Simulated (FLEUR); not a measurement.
# E(M) of Fe3Ge

Aim: the energy of Fe3Ge as a function of its total spin moment.

Calculated with FLEUR MaX-R8.1; LDA (VWN); all-electron FLAPW, Dirac cores, scalar-relativistic bands.

## 1. Set-up

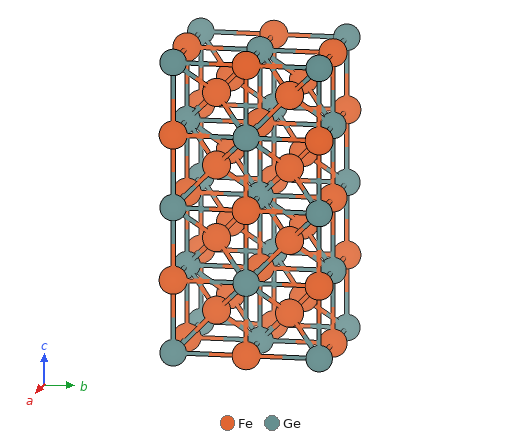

The cell as given, slightly off an axis (iron orange, germanium teal). 1×1×2 cells are drawn. This picture shows the conventional cell, with its axes. Some periodic images of atoms are drawn too.

The cell comes from a database of computed structures and need not be the stable phase.

## 2. The free run

The free run tells which range of moments is worth scanning.

inpgen writes inp.xml from crystal.txt; cutoffs, mixing, functional, smearing and local orbitals are then set in the file. The k list default-1 (kpts.xml, not shown) is a Γ-centred 8×8×8 mesh; where the ranks do not divide the number of points, some are split in two of half the weight.

The input, inp.xml:

```
<?xml version="1.0" encoding="UTF-8" standalone="no"?>
<fleurInput fleurInputVersion="0.39">
   <comment>
      Fe3Ge
   </comment>
   <calculationSetup>
      <cutoffs Kmax="3.6" Gmax="9.0" GmaxXC="9.0" numbands="0"/>
      <scfLoop itmax="90" minDistance="0.00002" maxIterBroyd="15" imix="Anderson" alpha="0.1" precondParam="0.0" spinf="2.0" sdNocoIR="T"/>
      <coreElectrons ctail="T" frcor="F" kcrel="0" coretail_lmax="0"/>
      <xcFunctional name="vwn" relativisticCorrections="F"/>
      <magnetism jspins="2"/>
      <soc l_soc="F" theta="0.0" phi="0.0" spav="F"/>
      <expertModes spex="0" secvar="F"/>
      <geometryOptimization l_f="F" forcealpha="1.0" forcemix="BFGS" epsdisp="0.00001" epsforce="0.00001"/>
      <ldaU l_linMix="F" mixParam="0.05" spinf="1.0"/>
   </calculationSetup>
   <cell>
      <bzIntegration valenceElectrons="62.0" mode="hist" fermiSmearingEnergy="0.00110248">
         <kPointListSelection listName="default-1"/>
         <xi:include xmlns:xi="http://www.w3.org/2001/XInclude" href="kpts.xml"> </xi:include>
      </bzIntegration>
      <xi:include xmlns:xi="http://www.w3.org/2001/XInclude" href="sym.xml"> </xi:include>
      <bulkLattice scale="1.0">
         <bravaisMatrix>
            <row-1>    0.0000000000000000     5.4340689104011517     5.4340689104011517</row-1>
            <row-2>    5.4340689104011517     0.0000000000000000     5.4340689104011517</row-2>
            <row-3>    5.4340689104011517     5.4340689104011517     0.0000000000000000</row-3>
         </bravaisMatrix>
      </bulkLattice>
   </cell>
   <atomSpecies>
      <species name="Iron (Fe) 2.800" element="Fe" atomicNumber="26">
         <mtSphere radius="2.29" gridPoints="757" logIncrement="0.016"/>
         <atomicCutoffs lmax="8" lnonsphr="6"/>
         <electronConfig flipSpins="F">
            <coreConfig>(1s1/2) (2s1/2) (2p1/2) (2p3/2)</coreConfig>
            <valenceConfig>(3s1/2) (3p1/2) (3p3/2) (4s1/2) (3d3/2) (3d5/2)</valenceConfig>
            <stateOccupation state="(3d3/2)" spinUp="1.4" spinDown="1.0"/>
            <stateOccupation state="(3d5/2)" spinUp="3.0" spinDown="0.6"/>
         </electronConfig>
         <energyParameters s="4" p="4" d="3" f="4"/>
         <lo type="SCLO" l="0" n="3" eDeriv="0"/>
         <lo type="SCLO" l="1" n="3" eDeriv="0"/>
      </species>
      <species name="Germanium (Ge)" element="Ge" atomicNumber="32">
         <mtSphere radius="2.29" gridPoints="757" logIncrement="0.016"/>
         <atomicCutoffs lmax="8" lnonsphr="6"/>
         <electronConfig flipSpins="F">
            <coreConfig>(1s1/2) (2s1/2) (2p1/2) (2p3/2) (3s1/2) (3p1/2) (3p3/2)</coreConfig>
            <valenceConfig>(4s1/2) (3d3/2) (3d5/2) (4p1/2) (4p3/2)</valenceConfig>
            <stateOccupation state="(4p1/2)" spinUp="0.333333" spinDown="0.333333"/>
            <stateOccupation state="(4p3/2)" spinUp="0.666667" spinDown="0.666667"/>
         </electronConfig>
         <energyParameters s="4" p="4" d="3" f="4"/>
      </species>
   </atomSpecies>
   <atomGroups>
      <atomGroup species="Iron (Fe) 2.800">
         <relPos label="                   1">1.000/2.000 1.000/2.000 1.000/2.000</relPos>
         <force calculate="T" relaxXYZ="TTT"/>
      </atomGroup>
      <atomGroup species="Iron (Fe) 2.800">
         <relPos label="                   2">1.000/4.000 1.000/4.000 1.000/4.000</relPos>
         <relPos label="                   3">-1.000/4.000 -1.000/4.000 -1.000/4.000</relPos>
         <force calculate="T" relaxXYZ="TTT"/>
      </atomGroup>
      <atomGroup species="Germanium (Ge)">
         <relPos label="                   4">.0000000000 .0000000000 .0000000000</relPos>
         <force calculate="T" relaxXYZ="TTT"/>
      </atomGroup>
   </atomGroups>
   <output dos="F" band="F" slice="F">
      <bandDOS minEnergy="-.5*Htr" maxEnergy="0.5*Htr" sigma="0.015" storeEVData="T"/>
      <plotting iplot="0" polar="F">
         <plot TwoD="T" vec1="  1.0  0.0  0.0" vec2="  0.0  1.0  0.0" vec3="  0.0  0.0  1.0" zero="  0.0  0.0  0.0" file="plot"/>
      </plotting>
      <moessbauerParams electricFieldGradient="F" isomerShift="F" coreHyperfine="F" valenceHyperfine="F"/>
   </output>
</fleurInput>
```

The input, crystal.txt:

```
Fe3Ge
&input film=F cartesian=F /
0.00000000000  2.87558542990  2.87558542990
2.87558542990  0.00000000000  2.87558542990
2.87558542990  2.87558542990  0.00000000000
1.8897261246
1.0 1.0 1.0

4
26 0.50000000000  0.50000000000  0.50000000000 : 2.800
26 0.25000000000  0.25000000000  0.25000000000 : 2.800
26 0.75000000000  0.75000000000  0.75000000000 : 2.800
32 0.00000000000  0.00000000000  0.00000000000

&kpt div1=8 div2=8 div3=8 gamma=T /
```

The run is started by

```sh
> OMP_NUM_THREADS=1 inpgen -f crystal.txt > inpgen.log  # inp.xml is then edited as shown
> OMP_NUM_THREADS=1 mpirun -n 2 fleur_MPI > fleur.log
```

Log:

```text
Welcome to FLEUR        (www.flapw.de)
      MaX-Release 8.1          (www.max-centre.eu)

 ========== k-point set info ==========
 Selected k-point list: default-1
 k-point list type: mesh
 0 x 0 x 0
 Number of k points: 30

 ------------Calculation Setup---------------------------
 Number of MPI-tasks      :            2
 Number of PE/node        :            2
 Number of OMP-threads    :            1
 k-points in parallel     :            2
 pe's per k-point         :            1
 No of k-point loops      :           15
 Eigenvalue solver        :       lapack
 Number of basis functions:          290
 Approximate size of matrices (H+S) per k-point:         0.001 GB
 --------------------------------------------------------
 Iteration:     1   Distance:      16.03264571 me/bohr^3
 Iteration:     2   Distance:      14.16249973 me/bohr^3
 Iteration:     3   Distance:      13.27394839 me/bohr^3
 Iteration:     4   Distance:       8.75171010 me/bohr^3
 Iteration:     5   Distance:       4.96237861 me/bohr^3
 Iteration:     6   Distance:       3.08605594 me/bohr^3
 Iteration:     7   Distance:       3.16695223 me/bohr^3
 Iteration:     8   Distance:       1.95092374 me/bohr^3
 Iteration:     9   Distance:       1.79389584 me/bohr^3
 Iteration:    10   Distance:       1.29478618 me/bohr^3
[... 12 iterations left out ...]
 Iteration:    23   Distance:       0.00395130 me/bohr^3
 Iteration:    24   Distance:       0.00164726 me/bohr^3
 Iteration:    25   Distance:       0.00107232 me/bohr^3
 Iteration:    26   Distance:       0.00053459 me/bohr^3
 Iteration:    27   Distance:       0.00050356 me/bohr^3
 Iteration:    28   Distance:       0.00016883 me/bohr^3
 Iteration:    29   Distance:       0.00002481 me/bohr^3
 Iteration:    30   Distance:       0.00002191 me/bohr^3
 Iteration:    31   Distance:       0.00002293 me/bohr^3
 Iteration:    32   Distance:       0.00001019 me/bohr^3

 ********************************************************************
 Run finished successfully
 Stop message:
   all done
 ********************************************************************

--- out.xml (last complete iteration) ---
<iteration numberForCurrentRun="   32" overallNumber="   32">
         [... left out ...]
         <bandgap value="0.0027093673" units="eV"/>
         <sumValenceSingleParticleEnergies value="-42.9500931301" units="Htr"/>
         <FermiEnergy value="0.3726880048" units="Htr"/>
         <valenceDensity>
            <mtCharges spin="1">
               <mtCharge atomType="1" total="8.7246660" s="1.1874399" p="3.1753198" d="4.3425023" f="0.0152912"/>
               <mtCharge atomType="2" total="8.1802924" s="1.1606323" p="3.1731771" d="3.8310304" f="0.0120604"/>
               <mtCharge atomType="3" total="6.1836417" s="0.5338319" p="0.6144623" d="5.0134019" f="0.0172616"/>
            </mtCharges>
            <mtCharges spin="2">
               <mtCharge atomType="1" total="6.1621754" s="1.1879480" p="3.1863041" d="1.7707865" f="0.0143298"/>
               <mtCharge atomType="2" total="6.8288356" s="1.1659116" p="3.1874916" d="2.4633127" f="0.0099290"/>
               <mtCharge atomType="3" total="6.2293016" s="0.5298237" p="0.6658345" d="5.0154101" f="0.0149314"/>
            </mtCharges>
            <spinDependentCharge spin="1" total="33.5760089" interstitial="2.3071164" mtSpheres="31.2688925"/>
            <spinDependentCharge spin="2" total="28.4239911" interstitial="2.3748429" mtSpheres="26.0491481"/>
            <totalCharge value="62.0000000000"/>
         </valenceDensity>
         [... left out ...]
         <allElectronCharges>
            <spinDependentCharge spin="1" total="57.5760089" interstitial="2.3074202" mtSpheres="55.2685887"/>
            <spinDependentCharge spin="2" total="52.4239911" interstitial="2.3751475" mtSpheres="50.0488436"/>
            <totalCharge value="109.9999999918"/>
         </allElectronCharges>
         <magneticMomentsInMTSpheres units="muBohr">
            <globalMagMoment atomType="1" vec="0.00000   0.00000   2.56249"/>
            <localMagMoment atomType="1" vec="0.00000   0.00000   2.56249"/>
            <globalMagMoment atomType="2" vec="0.00000   0.00000   1.35146"/>
            <localMagMoment atomType="2" vec="0.00000   0.00000   1.35146"/>
            <globalMagMoment atomType="3" vec="0.00000   0.00000  -0.04566"/>
            <localMagMoment atomType="3" vec="0.00000   0.00000  -0.04566"/>
         </magneticMomentsInMTSpheres>
         <moessbauerParams unitsHFF="kG" unitsIS="e/bohr^3" unitsEFG="Htr/bohr^2">
         </moessbauerParams>
         <totalEnergy value="    -5907.9703412627" units="Htr">
            <sumOfEigenvalues value="    -3401.7837604807">
               <coreElectrons value="-3358.8336673505"/>
               <valenceElectrons value="-42.9500931301"/>
            </sumOfEigenvalues>
            <densityCoulombPotentialIntegral value="-9088.0791231172"/>
            <densityEffectivePotentialIntegral value="-9403.1084416695"/>
            <chargeDenXCDenIntegral value="-237.9567792102"/>
            <FockExchangeEnergyValence value="0.0000000000"/>
            <FockExchangeEnergyCore value="0.0000000000"/>
            <atomTypeDependentContributions atomType="1">
               <electronNucleiInteractionDifferentMTs value="1518.5287014732"/>
               <MadelungTerm value="-10.7054920375"/>
            </atomTypeDependentContributions>
            <atomTypeDependentContributions atomType="2">
               <electronNucleiInteractionDifferentMTs value="3038.8924354877"/>
               <MadelungTerm value="-19.9583207345"/>
            </atomTypeDependentContributions>
            <atomTypeDependentContributions atomType="3">
               <electronNucleiInteractionDifferentMTs value="2523.4988774950"/>
               <MadelungTerm value="-15.7148544550"/>
            </atomTypeDependentContributions>
            <tkbTimesEntropy value="0.0004160308"/>
            <freeEnergy value="-5907.9707572935"/>
            <extrapolationTo0K value="-5907.9705492781"/>
         </totalEnergy>
         <densityConvergence units="me/bohr^3">
            <chargeDensity spin="1" distance="0.0000055247"/>
            <chargeDensity spin="2" distance="0.0000055471"/>
            <overallChargeDensity distance="0.0000043248"/>
            <spinDensity distance="0.0000101923"/>
         </densityConvergence>
      </iteration>
```

Wall time 42 s (2 MPI ranks of Arm Neoverse V1, shared host); peak memory 0.11 GiB.

Spin moment in the muffin-tin sphere by atom:

```csv
atom,spin moment in the muffin-tin sphere (μB)
Fe1,2.56
Fe2,1.35
Fe3,1.35
Ge4,-0.05
```

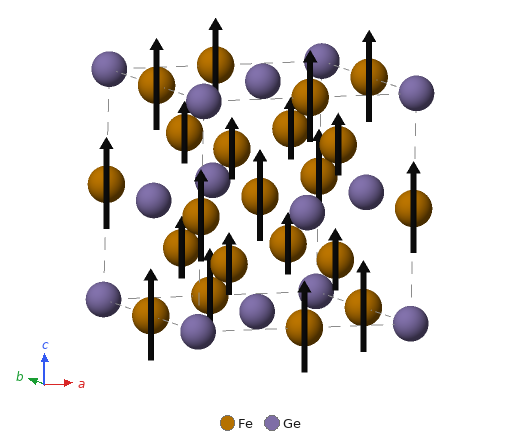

Spin moment in the muffin-tin sphere as arrows, the longest 2.56 μB. Up and down stand for the sign. Arrows give size and sign along the axis of quantisation, drawn up and down the page. Some periodic images of atoms are drawn too.

Read from the output:

- free energy: -160764.0742 eV
- program's band gap on this mesh (in a metal only a level spacing): 0.002709 eV
- magnetization: 5.152 μB
- final state: ferromagnetic

After 32 cycles the largest moment stands at 2.56 μB.

## 3. No spin polarisation

inp.xml: that of step 2 with these lines changed.

```diff
@@ -10,3 +10,3 @@
       <xcFunctional name="vwn" relativisticCorrections="F"/>
-      <magnetism jspins="2"/>
+      <magnetism jspins="1"/>
       <soc l_soc="F" theta="0.0" phi="0.0" spav="F"/>
@@ -31,3 +31,3 @@
    <atomSpecies>
-      <species name="Iron (Fe) 2.800" element="Fe" atomicNumber="26">
+      <species name="Iron (Fe)" element="Fe" atomicNumber="26">
          <mtSphere radius="2.29" gridPoints="757" logIncrement="0.016"/>
@@ -37,4 +37,4 @@
             <valenceConfig>(3s1/2) (3p1/2) (3p3/2) (4s1/2) (3d3/2) (3d5/2)</valenceConfig>
-            <stateOccupation state="(3d3/2)" spinUp="1.4" spinDown="1.0"/>
-            <stateOccupation state="(3d5/2)" spinUp="3.0" spinDown="0.6"/>
+            <stateOccupation state="(3d3/2)" spinUp="1.200000" spinDown="1.200000"/>
+            <stateOccupation state="(3d5/2)" spinUp="1.800000" spinDown="1.800000"/>
          </electronConfig>
@@ -57,3 +57,3 @@
    <atomGroups>
-      <atomGroup species="Iron (Fe) 2.800">
+      <atomGroup species="Iron (Fe)">
          <relPos label="                   1">1.000/2.000 1.000/2.000 1.000/2.000</relPos>
@@ -61,3 +61,3 @@
       </atomGroup>
-      <atomGroup species="Iron (Fe) 2.800">
+      <atomGroup species="Iron (Fe)">
          <relPos label="                   2">1.000/4.000 1.000/4.000 1.000/4.000</relPos>
```

The input, crystal.txt:

```
Fe3Ge
&input film=F cartesian=F /
0.00000000000  2.87558542990  2.87558542990
2.87558542990  0.00000000000  2.87558542990
2.87558542990  2.87558542990  0.00000000000
1.8897261246
1.0 1.0 1.0

4
26 0.50000000000  0.50000000000  0.50000000000
26 0.25000000000  0.25000000000  0.25000000000
26 0.75000000000  0.75000000000  0.75000000000
32 0.00000000000  0.00000000000  0.00000000000

&kpt div1=8 div2=8 div3=8 gamma=T /
```

Log:

```text
[banner, memory and clock lines left out]
Welcome to FLEUR        (www.flapw.de)
      MaX-Release 8.1          (www.max-centre.eu)

 ========== k-point set info ==========
 Selected k-point list: default-1
 k-point list type: mesh
 0 x 0 x 0
 Number of k points: 30

 [... set-up left out ...]
 Iteration:     1   Distance:      18.03157575 me/bohr^3
 Iteration:     2   Distance:      19.69160199 me/bohr^3
 Iteration:     3   Distance:      20.18542329 me/bohr^3
 Iteration:     4   Distance:      16.30487668 me/bohr^3
 Iteration:     5   Distance:      13.07519728 me/bohr^3
 Iteration:     6   Distance:       8.45567590 me/bohr^3
 Iteration:     7   Distance:       1.39128683 me/bohr^3
 Iteration:     8   Distance:       1.12095372 me/bohr^3
[... lines left out ...]
 Iteration:    17   Distance:       0.00442347 me/bohr^3
 Iteration:    18   Distance:       0.00024049 me/bohr^3
 Iteration:    19   Distance:       0.00007418 me/bohr^3
 Iteration:    20   Distance:       0.00006481 me/bohr^3
 Iteration:    21   Distance:       0.00005548 me/bohr^3
 Iteration:    22   Distance:       0.00001551 me/bohr^3

 ********************************************************************
 Run finished successfully
 Stop message:
   all done
 ********************************************************************

--- out.xml (last complete iteration) ---
<iteration numberForCurrentRun="   22" overallNumber="   22">
         [... left out ...]
         <bandgap value="0.0009397802" units="eV"/>
         <sumValenceSingleParticleEnergies value="-43.0123774869" units="Htr"/>
         <FermiEnergy value="0.3708590434" units="Htr"/>
         [... left out ...]
         <totalEnergy value="    -5907.9336906368" units="Htr">
            <sumOfEigenvalues value="    -3402.1164435547">
               <coreElectrons value="-3359.1040660678"/>
               <valenceElectrons value="-43.0123774869"/>
            </sumOfEigenvalues>
         [... left out ...]
            <freeEnergy value="-5907.9355707211"/>
            <extrapolationTo0K value="-5907.9346306790"/>
         </totalEnergy>
         <densityConvergence units="me/bohr^3">
            <chargeDensity spin="1" distance="0.0000155123"/>
         </densityConvergence>
      </iteration>
```

Run time: 16 s. Hardware: 2 MPI ranks; peak memory 0.09 GiB; 31 s of CPU time.

This step gave:

```
free energy                                                       : -160763.1167 eV
program's band gap on this mesh (in a metal only a level spacing) : 9.40e-4 eV
final state                                                       : non-magnetic (no spin polarisation)
```

Its energy lies +957.5 meV a cell from the free run's.

(Part 1 of 2 ends here.)

[Logs and program files are shortened in this print: banners, set-up blocks, solver, clock and traceback lines can be left out without a mark of their own.]

[Logs are printed without paths, hosts, clocks, repeated set-up lines and the standing remarks that a program may print on its own settings, such as how far it seeks lower states.]

[Hosts, paths, dates, database ids (printed as entryN), source tags and the programs' standing remarks are cut or masked in the printed files.]

[Where a cell is said to come from a database of computed structures, the database is the Materials Project.]
